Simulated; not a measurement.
# Ti2Te2P (R-3m): all-electron LAPW single point from a Python script

A script is to give an all-electron LAPW single point; the system is Ti2Te2P (R-3m).

Computed with the Python package of the program. Level of theory: DFT PBEsol, all-electron LAPW.

### Step 1. Starting point

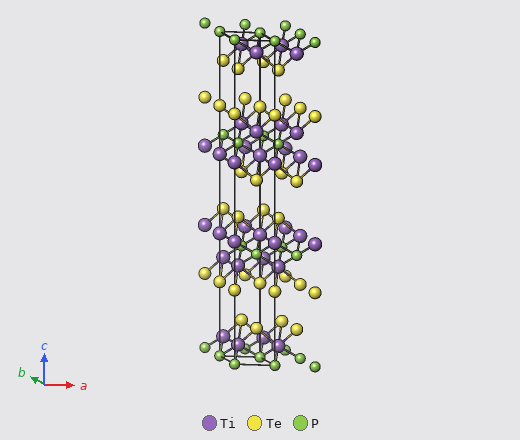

The structure that the script starts from, seen slightly off an axis (titanium purple, tellurium yellow, phosphorus green). 2×2×1 cells are drawn. The cell is the conventional one. Atoms on cell faces are repeated.

The script holds or builds the structure itself.

### Step 2. The script

lapw.py reads:

```python
# -*- coding: utf-8 -*-
import dft as az
import numpy as np

FILLING = "cold"
WIDTH_EV = 0.05
MESH = (9, 9, 9)
XC = "pbesol"


def main():
    cell = (
        az.Lattice.of((1.82517943, 1.05376784, 9.94445651), (-1.82517943, 1.05376784, 9.94445651), (0.0, -2.10753567, 9.94445651))
        .atom("Ti", (0.62216263, 0.62216263, 0.62216263))
        .atom("Ti", (0.37783737, 0.37783737, 0.37783737))
        .atom("Te", (0.22825275, 0.22825275, 0.22825275))
        .atom("Te", (0.77174725, 0.77174725, 0.77174725))
        .atom("P", (0.0, 0.0, 0.0))
    )

    calculation = (
        cell.calculation()
        .occupations(FILLING, width=WIDTH_EV)
        .kpoints(*MESH)
        .functional(XC)
        .pseudopotentials("all_electron", lapw=True)
        .band_table()
    )
    done = calculation.run(threads=1, pin="off")
    data = done.report

    for key in ("converged", "n_iterations", "n_electrons", "n_kpoints", "n_pw", "n_symmetry_ops", "free_energy_ev", "fermi_energy_ev"):
        print(f"{key:18s} {data[key]}")

    table = np.array(data["eigenvalues_ev"]) - data["fermi_energy_ev"]
    filling = np.array(data["occupations"])
    weights = np.tile(data["kweights"], len(table) // len(data["kweights"]))
    print("band   lowest  highest (eV from E_F)  electrons")
    for band in range(table.shape[1]):
        if table[:, band].max() > -10:
            print(f"{band + 1:4d} {table[:, band].min():8.3f} {table[:, band].max():8.3f} {weights @ filling[:, band]:18.4f}")
    print("electrons counted from the table:", round(float(weights @ filling.sum(axis=1)), 5))

    errors = data["lapw_basis_errors"]
    print(f"estimated basis error {1000 * errors['total_ev_per_atom']:.3f} meV/atom, target {1000 * errors['basis_error_target_ev_per_atom']:.3f}")
    for sphere in errors["spheres"]:
        print(f"  {sphere['species']:2s} muffin-tin radius {sphere['muffin_tin_radius_ang']:.3f} A, core shells {sphere['core_shells']}")


if __name__ == "__main__":
    main()
```

### Step 3. The run

On the command line:

```sh
$ python lapw.py
```

Log:

```text
converged          True
n_iterations       8
n_electrons        85.0
n_kpoints          85
n_pw               1197
n_symmetry_ops     12
free_energy_ev     -425325.1490134497
fermi_energy_ev    11.643633094979494
band   lowest  highest (eV from E_F)  electrons
  34   -5.447   -4.263             2.0000
  35   -4.570   -2.724             2.0000
  36   -4.285   -2.711             2.0000
  37   -3.675   -1.969             2.0000
  38   -3.224   -0.668             2.0000
  39   -2.979   -0.647             2.0000
  40   -2.497   -0.192             2.0000
  41   -2.106   -0.036             1.9976
  42   -1.895   -0.036             1.9980
  43   -0.705    0.859             1.0043
  44    0.501    1.351             0.0000
  45    0.927    1.511             0.0000
  46    1.295    1.689             0.0000
  47    1.410    2.013             0.0000
  48    1.765    2.214             0.0000
  49    2.126    2.775             0.0000
  50    2.521    3.162             0.0000
  51    2.910    4.832             0.0000
electrons counted from the table: 85.0
estimated basis error 0.099 meV/atom, target 0.250
  P  muffin-tin radius 1.134 A, core shells 1
  Ti muffin-tin radius 1.357 A, core shells 3
  Te muffin-tin radius 1.420 A, core shells 6
```

Run time: 1.9 min. Hardware: 1 thread of Arm Neoverse V2, shared host; peak memory 1.4 GiB.

### Step 4. Size and end state of the run

The report of the run holds:

```tsv
item	value
SCF cycles in all	8
k-points solved	85
plane waves	1197
bands	51
valence electrons	85
free energy (eV)	-425325.14901
Fermi level (eV)	11.644
```

### Step 5. Summary of results

```
       quantity                                  value
    free energy  -425325.1490 eV (-85065.0298 eV/atom)
gap on the mesh                                   none
```

What this shows: The mesh shows no gap. Reading the output:
- All-electron totals depend on functional, relativistic treatment and basis; only differences at equal settings carry meaning.
- Spin is left out of this run.
- The computed bands are complete only to about 2.9 eV above the Fermi level.
- For a metal this k-point mesh is coarse: on a finer one energies can move by several to tens of meV an atom and pressures by half a GPa or more, differences at one mesh by less.
- An absolute Fermi energy rests on an arbitrary zero of the periodic potential and has no direct meaning.
- The structure comes from a database of computed cells and needn't be a stable or known phase.
- Gaps and levels are Kohn-Sham values on a finite set of k-points, without spin-orbit coupling.
